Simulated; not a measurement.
**SrO (Fm-3m): Ga_Sr, q = +1**

One charge state (+1) of a substitutional impurity in SrO (Fm-3m), run in a cell of 54 host atoms with 1 Sr taken out and 1 Ga put in.

Main program and level: unnamed code; plane-wave PAW DFT, r2SCAN; relaxation and single points of a defect supercell at fixed charge in a uniform background.

### Step 1. Starting point

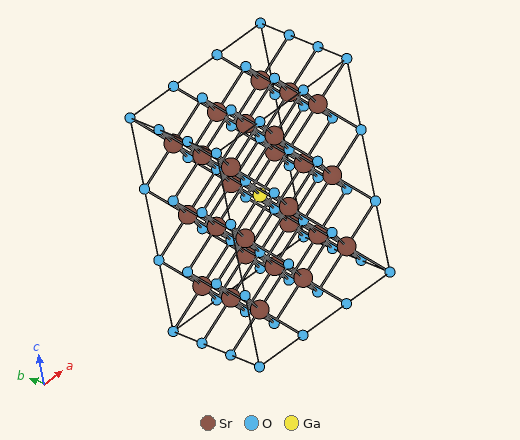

The cell as given, slightly off an axis (strontium brown, oxygen blue, gallium yellow). Bonds to atoms that aren't drawn are left out. Some periodic images of atoms are drawn too.

The cell holds 54 atoms: 26 Sr, 27 O and 1 Ga. Cell: a = 10.947 Å, b = 10.947 Å, c = 10.947 Å, α = 60.0°, β = 60.0°, γ = 60.0°. It derives from SrO (space group Fm-3m). Nearest the centre at fractional (0.500, 0.500, 0.500): Ga27 at 0.00 Å, O30 at 2.58 Å, O36 at 2.58 Å, O52 at 2.58 Å, O48 at 2.58 Å, O46 at 2.58 Å, O34 at 2.58 Å, Sr11 at 3.65 Å. The cell carries charge +1.

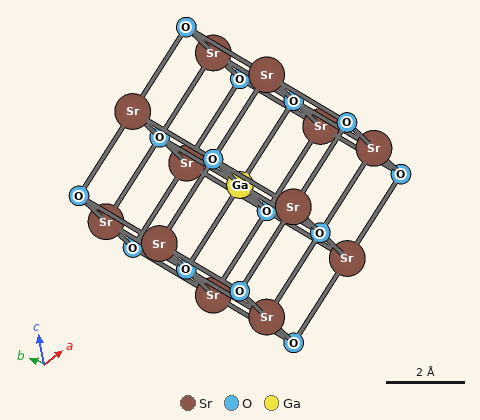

The atoms within 5 Å of the centre.

Known beforehand: the electronic dielectric constant, 3.86, and the static one, 21.43, computed on the host (DFPT, PBEsol, on the r2SCAN cell), and a cell off the functional's own equilibrium shifts the ionic part.

The cell's shortest repeat is 10.9 Å.

### Step 2. Relaxation, r2SCAN

Each atom starts 0.05 Å or so off its site in a random direction: a symmetric start keeps its symmetry, and would miss off-centre moves and Jahn–Teller distortions. Forces are taken at one point at (¼, ¼, ¼). The cell holds 1 electron fewer than the neutral one, with a uniform background that keeps it neutral on the whole.

qp1.relax/input.yaml reads:

```yaml
crystal:
  lattice:
    - [0.0, 7.74040792, 7.74040792]
    - [7.74040792, 0.0, 7.74040792]
    - [7.74040792, 7.74040792, 0.0]
  atoms:
    - { symbol: Sr, position: [0.16666667, 0.16666667, 0.16666667] }
    - { symbol: O, position: [0.0, 0.0, 0.0] }
    - { symbol: Sr, position: [0.16666667, 0.16666667, 0.5] }
    - { symbol: O, position: [0.0, 0.0, 0.33333333] }
    - { symbol: Sr, position: [0.16666667, 0.16666667, 0.83333333] }
    - { symbol: O, position: [0.0, 0.0, 0.66666667] }
    - { symbol: Sr, position: [0.16666667, 0.5, 0.16666667] }
    - { symbol: O, position: [0.0, 0.33333333, 0.0] }
    - { symbol: Sr, position: [0.16666667, 0.5, 0.5] }
    - { symbol: O, position: [0.0, 0.33333333, 0.33333333] }
    - { symbol: Sr, position: [0.16666667, 0.5, 0.83333333] }
    - { symbol: O, position: [0.0, 0.33333333, 0.66666667] }
    - { symbol: Sr, position: [0.16666667, 0.83333333, 0.16666667] }
    - { symbol: O, position: [0.0, 0.66666667, 0.0] }
    - { symbol: Sr, position: [0.16666667, 0.83333333, 0.5] }
    - { symbol: O, position: [0.0, 0.66666667, 0.33333333] }
    - { symbol: Sr, position: [0.16666667, 0.83333333, 0.83333333] }
    - { symbol: O, position: [0.0, 0.66666667, 0.66666667] }
    - { symbol: Sr, position: [0.5, 0.16666667, 0.16666667] }
    - { symbol: O, position: [0.33333333, 0.0, 0.0] }
    - { symbol: Sr, position: [0.5, 0.16666667, 0.5] }
    - { symbol: O, position: [0.33333333, 0.0, 0.33333333] }
    - { symbol: Sr, position: [0.5, 0.16666667, 0.83333333] }
    - { symbol: O, position: [0.33333333, 0.0, 0.66666667] }
    - { symbol: Sr, position: [0.5, 0.5, 0.16666667] }
    - { symbol: O, position: [0.33333333, 0.33333333, 0.0] }
    - { symbol: Ga, position: [0.5, 0.5, 0.5] }
    - { symbol: O, position: [0.33333333, 0.33333333, 0.33333333] }
    - { symbol: Sr, position: [0.5, 0.5, 0.83333333] }
    - { symbol: O, position: [0.33333333, 0.33333333, 0.66666667] }
    - { symbol: Sr, position: [0.5, 0.83333333, 0.16666667] }
    - { symbol: O, position: [0.33333333, 0.66666667, 0.0] }
    - { symbol: Sr, position: [0.5, 0.83333333, 0.5] }
    - { symbol: O, position: [0.33333333, 0.66666667, 0.33333333] }
    - { symbol: Sr, position: [0.5, 0.83333333, 0.83333333] }
    - { symbol: O, position: [0.33333333, 0.66666667, 0.66666667] }
    - { symbol: Sr, position: [0.83333333, 0.16666667, 0.16666667] }
    - { symbol: O, position: [0.66666667, 0.0, 0.0] }
    - { symbol: Sr, position: [0.83333333, 0.16666667, 0.5] }
    - { symbol: O, position: [0.66666667, 0.0, 0.33333333] }
    - { symbol: Sr, position: [0.83333333, 0.16666667, 0.83333333] }
    - { symbol: O, position: [0.66666667, 0.0, 0.66666667] }
    - { symbol: Sr, position: [0.83333333, 0.5, 0.16666667] }
    - { symbol: O, position: [0.66666667, 0.33333333, 0.0] }
    - { symbol: Sr, position: [0.83333333, 0.5, 0.5] }
    - { symbol: O, position: [0.66666667, 0.33333333, 0.33333333] }
    - { symbol: Sr, position: [0.83333333, 0.5, 0.83333333] }
    - { symbol: O, position: [0.66666667, 0.33333333, 0.66666667] }
    - { symbol: Sr, position: [0.83333333, 0.83333333, 0.16666667] }
    - { symbol: O, position: [0.66666667, 0.66666667, 0.0] }
    - { symbol: Sr, position: [0.83333333, 0.83333333, 0.5] }
    - { symbol: O, position: [0.66666667, 0.66666667, 0.33333333] }
    - { symbol: Sr, position: [0.83333333, 0.83333333, 0.83333333] }
    - { symbol: O, position: [0.66666667, 0.66666667, 0.66666667] }
  host:
    repeats: [3, 3, 3]
    atoms:
      - { symbol: Sr, position: [0.5, 0.5, 0.5] }
      - { symbol: O, position: [0.0, 0.0, 0.0] }
total_charge: 1
basis:
  ecutwfc: 500
  xc_grid: 2
hamiltonian:
  xc: r2scan
  pseudopotentials: { kind: paw, paw: { folder: soft_1 } }
kpoints:
  mp_grid: { grid: [1, 1, 1], shift: [0.25, 0.25, 0.25] }
scf:
  occupations: { method: fixed }
  max_iter: 80
output:
  forces: true
  charged_corrections:
    epsilon: 3.86
    static_epsilon: 21.43
    defect_position: [0.5, 0.5, 0.5]
relax:
  f_tol: 0.02
  max_steps: 80
  random_displacement: { amplitude: 0.05, seed: 9966 }
checkpoint:
  write: "../qp1.relax.run"
  compress: false
  write_wavefunctions: true
  write_every: 100000
```

Started as:

```bash
dft run input.yaml --threads 4 --pin off --max-ram 15073MiB --backend cpu --events-out ev --progress --plain --runs-dir out
```

Numbers of over 12 decimals in the logs are rounded to 6 here.

The log of the run:

```text
[... repeated set-up lines and file paths are left out, and long positions are rounded to six places ...]
Engine: dft, aarch64-unknown-linux-gnu
Pseudopotentials: kind: paw
Pseudopotential: Sr, paw, valence charge 10, recommended cutoff 500 eV (meta_gga), soft_1/Sr.paw
Pseudopotential: O, paw, valence charge 6, recommended cutoff 500 eV (meta_gga), soft_1/O.paw
Pseudopotential: Ga, paw, valence charge 13, recommended cutoff 500 eV (meta_gga), soft_1/Ga.paw
Functional definition: r2SCAN
  parameter k0 = 0.174
  parameter k1 = 0.065
  parameter a1 = 4.9479
  exchange = r2scan_x(k0 = k0, k1 = k1, a1 = a1)
  correlation = r2scan_c
Crystal: 54 atoms, lattice volume = 927.516 Å³
Basis set: ecut = 500 eV, 23505 PW (Γ), exchange–correlation on 160×160×160 points (8 copies of the dense FFT grid, shifted against one another)
Bands: 271, of which v1, the nominal top of the filled ones, is band 217 counted from 1 (216 counted from 0)
Symmetry: 1 space group operations
k-points: 1
Non-local potential: Sr, projectors of the file, l = 0: 3, l = 1: 2, l = 2: 2
Non-local potential: O, projectors of the file, l = 0: 2, l = 1: 2, l = 2: 1
Non-local potential: Ga, projectors of the file, l = 0: 2, l = 1: 2, l = 2: 3, l = 3: 1
PAW form: soft (Blöchl's): semilocal exchange-correlation on the pseudo side does not see the compensation charge
PAW frozen core: Sr, regenerated for the run's functional (the file was generated under x = pbe(κ = 0.804, μ = 0.219515), c = pbe(β = 0.066725))
PAW frozen core: O, regenerated for the run's functional (the file was generated under x = pbe(κ = 0.804, μ = 0.219515), c = pbe(β = 0.066725))
PAW frozen core: Ga, regenerated for the run's functional (the file was generated under x = pbe(κ = 0.804, μ = 0.219515), c = pbe(β = 0.066725))
PAW one-centre angular grid: Sr, 302 points (default); XC on 160 Gauss nodes
PAW one-centre angular grid: O, 302 points (default); XC on 160 Gauss nodes
PAW one-centre angular grid: Ga, 590 points (default); XC on 160 Gauss nodes
Initial density: superposition of atomic densities (chi_scale 0.1, normalization cell, long waves kept (reshape's long-wave potential 0.17 eV rms))
Initial wavefunctions: pseudopotential atomic-orbital guess
Functional: x = r2scan, c = r2scan; τ floored in thin density (d = 2e-4 eV/Å³)
SCF iter   1: F=—  HF=-111673.866464 eV  |F-HF|=—  |Δ(HF+E_count)|=         —  Δρ=7.40e-2  dr2=5.22e1  dr2_τ=1.98e0  ethr=3.10e-3  ⟨swp⟩=14.0  Hψ=1575  notcnv=0  defer=53
preconditioner: auto → Resta (q_TF=auto, 2.404 Å⁻¹)  ε∞=3.2  [insulator: Δε(μ)=2.394 eV  Ē_g=16.009 eV  n_scr=228 (ndim 8)  ℏωp=23.8 eV  f_vac=0.000  ε∞_Penn≈3.2]
SCF iter   2: F=—  HF=-111669.090247 eV  |F-HF|=—  |Δ(HF+E_count)|=    4.78e0  Δρ=3.08e-2  dr2=1.23e1  dr2_τ=1.19e0  ethr=3.10e-3  ⟨swp⟩=4.0  Hψ=559  notcnv=0  defer=50
SCF iter   3: F=—  HF=-111668.455491 eV  |F-HF|=—  |Δ(HF+E_count)|=   6.35e-1  Δρ=1.65e-2  dr2=2.51e0  dr2_τ=2.16e-1  ethr=2.83e-3  ⟨swp⟩=3.0  Hψ=380  notcnv=0  defer=50
SCF iter   4: F=—  HF=-111668.917460 eV  |F-HF|=—  |Δ(HF+E_count)|=   4.62e-1  Δρ=4.73e-3  dr2=1.87e-1  dr2_τ=1.27e-2  ethr=5.77e-4  ⟨swp⟩=5.0  Hψ=456  notcnv=0  defer=52
SCF iter   5: F=—  HF=-111668.981554 eV  |F-HF|=—  |Δ(HF+E_count)|=   6.41e-2  Δρ=2.81e-3  dr2=7.31e-2  dr2_τ=6.66e-3  ethr=4.32e-5  ⟨swp⟩=5.0  Hψ=419  notcnv=0  defer=53
SCF iter   6: F=—  HF=-111668.964603 eV  |F-HF|=—  |Δ(HF+E_count)|=   1.70e-2  Δρ=8.64e-4  dr2=5.81e-3  dr2_τ=6.24e-4  ethr=1.68e-5  ⟨swp⟩=3.0  Hψ=416  notcnv=0  defer=52
SCF iter   7: F=—  HF=-111668.967321 eV  |F-HF|=—  |Δ(HF+E_count)|=   2.72e-3  Δρ=4.58e-4  dr2=1.73e-3  dr2_τ=1.76e-4  ethr=1.34e-6  ⟨swp⟩=3.0  Hψ=484  notcnv=0  defer=52
SCF iter   8: F=—  HF=-111668.967198 eV  |F-HF|=—  |Δ(HF+E_count)|=   1.22e-4  Δρ=1.30e-4  dr2=1.08e-4  dr2_τ=1.61e-5  ethr=4.00e-7  ⟨swp⟩=2.0  Hψ=413  notcnv=0  defer=52
SCF iter   9: F=—  HF=-111668.967240 eV  |F-HF|=—  |Δ(HF+E_count)|=   4.20e-5  Δρ=8.57e-5  dr2=6.26e-5  dr2_τ=6.51e-6  ethr=2.49e-8  ⟨swp⟩=2.0  Hψ=411  notcnv=0  defer=52
SCF iter  10: F=-111668.967236 eV  HF=-111668.967237 eV  |F-HF|=1.07e-6  |Δ(HF+E_count)|=   3.42e-6  Δρ=1.96e-5  dr2=3.31e-6  dr2_τ=3.99e-7  ethr=2.30e-9  ⟨swp⟩=3.0  Hψ=974  notcnv=0
SCF 1 converged in 10 iterations: F = -111668.967236 eV  dr2 = 3.31e-6
  greatest PAW one-centre occupation: 0.995 electrons in one spin orbital (limit 2), on the Ga atom at site 26 (counted from 0), in its partial waves of l = 2
relax step   1: F+E_penalty+E_count = -111668.96723585 eV  Δ(F+E_penalty+E_count) = +0.000e0 eV  max|allowed force component| = 1.428e0 eV/Å  Δτ_max = 0.0000 Å  (10 SCF iters, dr2 threshold 1.00e-5 eV, accepted)
[... the SCF cycles and remarks between the steps are left out from here to the last step ...]
relax step   2: F+E_penalty+E_count = -111670.19593280 eV  Δ(F+E_penalty+E_count) = -1.229e0 eV  max|allowed force component| = 7.959e-1 eV/Å  Δτ_max = 0.1949 Å  (7 SCF iters, dr2 threshold 1.00e-4 eV, accepted)
relax step   3: F+E_penalty+E_count = -111670.88372246 eV  Δ(F+E_penalty+E_count) = -6.878e-1 eV  max|allowed force component| = 3.296e-1 eV/Å  Δτ_max = 0.1937 Å  (7 SCF iters, dr2 threshold 3.96e-5 eV, accepted)
relax step   4: F+E_penalty+E_count = -111671.16189885 eV  Δ(F+E_penalty+E_count) = -2.782e-1 eV  max|allowed force component| = 5.436e-1 eV/Å  Δτ_max = 0.1675 Å  (7 SCF iters, dr2 threshold 1.86e-5 eV, accepted)
relax step   5: F+E_penalty+E_count = -111671.43842259 eV  Δ(F+E_penalty+E_count) = -2.765e-1 eV  max|allowed force component| = 6.042e-1 eV/Å  Δτ_max = 0.1952 Å  (7 SCF iters, dr2 threshold 5.07e-5 eV, accepted)
relax step   6: F+E_penalty+E_count = -111671.66140258 eV  Δ(F+E_penalty+E_count) = -2.230e-1 eV  max|allowed force component| = 3.843e-1 eV/Å  Δτ_max = 0.1949 Å  (6 SCF iters, dr2 threshold 1.00e-4 eV, accepted)
relax step   7: F+E_penalty+E_count = -111671.84543200 eV  Δ(F+E_penalty+E_count) = -1.840e-1 eV  max|allowed force component| = 1.091e-1 eV/Å  Δτ_max = 0.1026 Å  (6 SCF iters, dr2 threshold 5.97e-5 eV, accepted)
relax step   8: F+E_penalty+E_count = -111671.85172977 eV  Δ(F+E_penalty+E_count) = -6.298e-3 eV  max|allowed force component| = 1.747e-2 eV/Å  Δτ_max = 0.0137 Å  (6 SCF iters, dr2 threshold 9.59e-7 eV, accepted)
iter 1 solved again at ethr=1.56e-10 eV; its pass at ethr=3.10e-3 eV (dr2=6.77e-7 eV) is discarded
SCF iter   1: F=—  HF=-111671.851730 eV  |F-HF|=—  |Δ(HF+E_count)|=         —  Δρ=9.17e-6  dr2=6.78e-7  dr2_τ=7.01e-8  ethr=1.56e-10  ⟨swp⟩=1.0  Hψ=662  notcnv=0  defer=50
SCF iter   2: F=—  HF=-111671.851730 eV  |F-HF|=—  |Δ(HF+E_count)|=   2.73e-8  Δρ=3.51e-6  dr2=1.00e-7  dr2_τ=2.30e-8  ethr=2.30e-11  ⟨swp⟩=4.0  Hψ=989  notcnv=0
SCF iter   3: F=-111671.851730 eV  HF=-111671.851730 eV  |F-HF|=1.39e-8  |Δ(HF+E_count)|=   1.21e-8  Δρ=1.74e-6  dr2=3.03e-8  dr2_τ=1.45e-9  ethr=2.30e-11  ⟨swp⟩=4.0  Hψ=764  notcnv=0
SCF 9 converged in 3 iterations: F = -111671.851730 eV  dr2 = 3.03e-8
relax step   9: F+E_penalty+E_count = -111671.85173012 eV  Δ(F+E_penalty+E_count) = -3.472e-7 eV  max|allowed force component| = 1.763e-2 eV/Å  Δτ_max = 0.0000 Å  (3 SCF iters, accepted)
NSCF: frozen V_eff on 1 k-points
the band table was solved once a step of the walk had ended and its energy, with any forces and stress, was formed, with the checks that follow a solve (1451 applications of the Hamiltonian). They found nothing against the state; [...]
iter 1 solved again at ethr=7.01e-12 eV; its pass at ethr=3.10e-3 eV (dr2=3.04e-8 eV) is discarded
SCF iter   1: F=—  HF=-111671.851730 eV  |F-HF|=—  |Δ(HF+E_count)|=         —  Δρ=1.73e-6  dr2=3.03e-8  dr2_τ=1.45e-9  ethr=7.01e-12  ⟨swp⟩=2.0  Hψ=944  notcnv=0
SCF iter   2: F=-111671.851730 eV  HF=-111671.851730 eV  |F-HF|=5.97e-9  |Δ(HF+E_count)|=   1.09e-8  Δρ=1.09e-6  dr2=1.28e-8  dr2_τ=4.72e-10  ethr=6.98e-12  ⟨swp⟩=3.0  Hψ=655  notcnv=0
SCF 10 converged in 2 iterations: F = -111671.851730 eV  dr2 = 1.28e-8
NSCF: frozen V_eff on 1 k-points
the band table was solved once a step of the walk had ended and its energy, with any forces and stress, was formed, with the checks that follow a solve (963 applications of the Hamiltonian). They found nothing against the state; [...]
SCF converged after 2 iterations
Free energy (F): -111671.851730 eV
Harris-Foulkes:  -111671.851730 eV  (|F-HF|=5.97e-9)
Internal energy: -111671.851730 eV  (E = F + TS)
E sigma→0 (E₀):  -111671.851730 eV
Fermi energy:    7.407583 eV
--- Per-component energies (eV) ---
  E_band       = -1957.987453
  E_kinetic    = 10804.548875
  E_local      = -25568.186950  (includes V_loc(G=0)·N_el)
  E_nonlocal   = 7352.189878
  E_hartree    = 7557.406827
  E_xc         = -6305.594706
  E_vxc        = -7313.288575  (∫ρ·V_xc dr)
  E_paw        = -76961.434913  (= ΣΔE_a)
  E_vpaw       = -2768.515407  (= ΣTr[D̂ρ^β])
  E_aug_tail   = 0.007246  (compensation charges beyond the density's cutoff)
  E_vtau       = 420.444534  (kinetic-family band-sum trace: ∫τ·v_τ [+ j·A + Jᵃ·Aᵃ] dr)
  E_ewald      = -28545.475571
  E_core_change = -5.312417  (= ΣΔE_core)
  E_smearing   = -0.000000  (= −TS)
  E_closure    = -0.000000  (closes the sum)
  E_deformation_potential = 18.325291  (in the stress; not in F)
  Σ components = -111671.851730   (vs F -111671.851730, Δ=0.00e0)
--- Forces (eV/Å), atoms counted from 1 ---
  atom   1  Sr    -0.00278943    -0.00158050    -0.00124020
  atom   2  O     -0.00045285     0.00060587     0.00014695
  [... 6 atoms left out ...]
  atom   9  Sr     0.00044152    -0.00371831    -0.00012837
  [... 1 atom left out ...]
  atom  11  Sr     0.00698064    -0.00002453    -0.00276379
  [... 3 atoms left out ...]
  atom  15  Sr    -0.00403630     0.00316910    -0.00041905
  [... 11 atoms left out ...]
  atom  27  Ga    -0.00672334     0.00476835     0.00109934
  [... 2 atoms left out ...]
  atom  30  O     -0.00159827     0.00160592    -0.01101156
  [... 3 atoms left out ...]
  atom  34  O     -0.00141703    -0.00199783    -0.00084440
  [... 1 atom left out ...]
  atom  36  O      0.00323404     0.00158917     0.00190368
  [... 9 atoms left out ...]
  atom  46  O      0.00658028    -0.00824862     0.00002460
  [... 1 atom left out ...]
  atom  48  O      0.01022130    -0.00696710     0.00026671
  [... 3 atoms left out ...]
  atom  52  O     -0.00095982     0.00124335     0.01117554
  [... 2 atoms left out ...]
  max |Σ_I F_I| component: 4.51e-3 eV/Å
--- Charged-cell corrections in eV (Makov–Payne, q = +1.000 e, ε = 21.430) ---
  F (periodic)     = -111671.851730  (uncorrected; the corrections below are reported, never added to it)
  E_corr1          = +0.099502  (monopole, q²α_M/2εL)
  F Makov-Payne    = -111671.752228  (F + E_corr1; no measured alignment; for a localised charge, not one spread in a band: unchecked)
  no potential alignment in this run, which stands beside a crystal: run the host's input off dft write-host-input, and read the two finished runs by dft place-levels (neither reads a slab, a wire or a sheet, whose cell leaves a vacuum)
--- Band table (eV) ---
  k-point 0: bands = ["-26.2339", "-26.2242", "-26.0996", "-26.0850", [... 263 left out ...] "15.3903", "15.4201", "15.5196", "15.5951"]
--- Relaxed structure (9 steps of the walk, 9 accepted, 0 SCFs on fresh bases) ---
  F+E_penalty+E_count = -111671.85173012 eV   max|allowed force component| = 1.763e-2 eV/Å
  atoms:
    - { symbol: Sr, position: [0.168604, 0.165895, 0.166129] }
    - { symbol: O, position: [-0.012188, 0.011712, 0.000601] }
    [... 6 atoms left out ...]
    - { symbol: Sr, position: [0.175741, 0.505759, 0.493192] }
    [... 1 atom left out ...]
    - { symbol: Sr, position: [0.175853, 0.505699, 0.825791] }
    [... 3 atoms left out ...]
    - { symbol: Sr, position: [0.176708, 0.822856, 0.500578] }
    [... 11 atoms left out ...]
    - { symbol: Ga, position: [0.554805, 0.444730, 0.500604] }
    [... 2 atoms left out ...]
    - { symbol: O, position: [0.384732, 0.377528, 0.619241] }
    [... 3 atoms left out ...]
    - { symbol: O, position: [0.316793, 0.682732, 0.316614] }
    [... 1 atom left out ...]
    - { symbol: O, position: [0.316819, 0.682726, 0.684558] }
    [... 9 atoms left out ...]
    - { symbol: O, position: [0.659067, 0.340483, 0.355010] }
    [... 1 atom left out ...]
    - { symbol: O, position: [0.659083, 0.340426, 0.646175] }
    [... 3 atoms left out ...]
    - { symbol: O, position: [0.622031, 0.614789, 0.381956] }
    [... 2 atoms left out ...]
```

Run time: 3.3 min. Hardware: 4 threads of Arm Neoverse V1, shared host; peak memory 2.3 GiB; 13 min of CPU time.

Relaxation path:

| step | energy less that of the first step (eV) | largest force component (eV/Å) |
| --- | --- | --- |
| 1 | 0.0000 | 1.4278 |
| 2 | -1.2287 | 0.7959 |
| 3 | -1.9165 | 0.3296 |
| 4 | -2.1947 | 0.5436 |
| 5 | -2.4712 | 0.6042 |
| 6 | -2.6942 | 0.3843 |
| 7 | -2.8782 | 0.1091 |
| 8 | -2.8845 | 0.0175 |
| 9 | -2.8845 | 0.0176 |

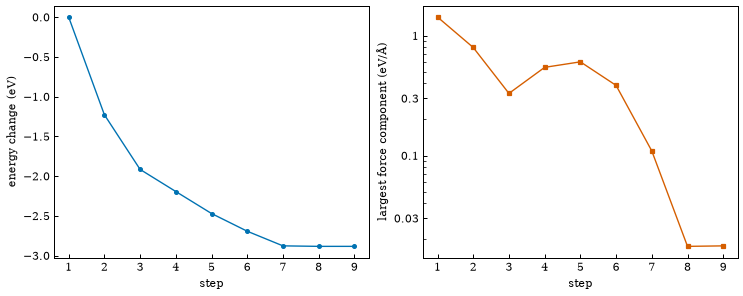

Energy and largest force along the relaxation.

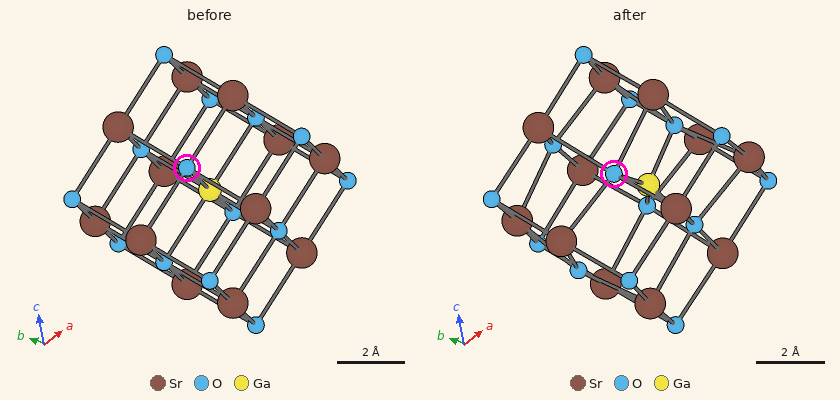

Before and after: the atoms that start within 5 Å of the centre. O30, which moves most, is ringed if it is among them.

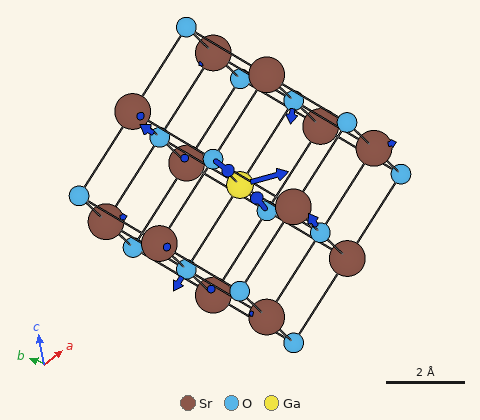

Displacements in the relaxation from the typed sites near the centre, exaggerated, the mean shift taken out; the longest in the cell stands for 0.74 Å.

The atoms that moved most (Å, from the sites as typed, ahead of the random displacement, the mean shift of all atoms taken out):

```
atom      dx      dy      dz  length
 O30  -0.029   0.029   0.744   0.745
 O52  -0.029   0.029  -0.743   0.745
Ga27  -0.427   0.427   0.000   0.604
 O34  -0.009  -0.260   0.000   0.260
 O36   0.259   0.009   0.000   0.259
 O46   0.220   0.107   0.000   0.244
 O48  -0.107  -0.219   0.000   0.244
Sr39  -0.096   0.096   0.000   0.135
```

The largest force component ends at 0.0176 eV/Å, within the tolerance of 0.02 eV/Å. The energy fell by 2.88 eV, counted from the randomly displaced start.

Neighbours of Ga27 at the end:

```csv
atom,distance (Å)
O30,1.921
O52,1.921
O48,1.960
O46,1.960
Sr39,3.181
O36,3.293
O34,3.293
Sr45,3.402
Sr21,3.402
Sr23,3.402
Sr43,3.403
```

(Part 1 of 2 ends here.)

[Logs are printed without paths, hosts, clocks, repeated set-up lines and the standing remarks that a program may print on its own settings, such as how far it seeks lower states.]

[Hosts, paths, dates, database ids (printed as entryN), source tags and the programs' standing remarks are cut or masked in the printed files.]

[A defect's name tells the site on which it was built; relaxed atoms can leave that site.]

[For some hosts the program warned that the k-mesh of the response run may be too coarse for force constants and the static dielectric constant; such warnings are not shown here.]
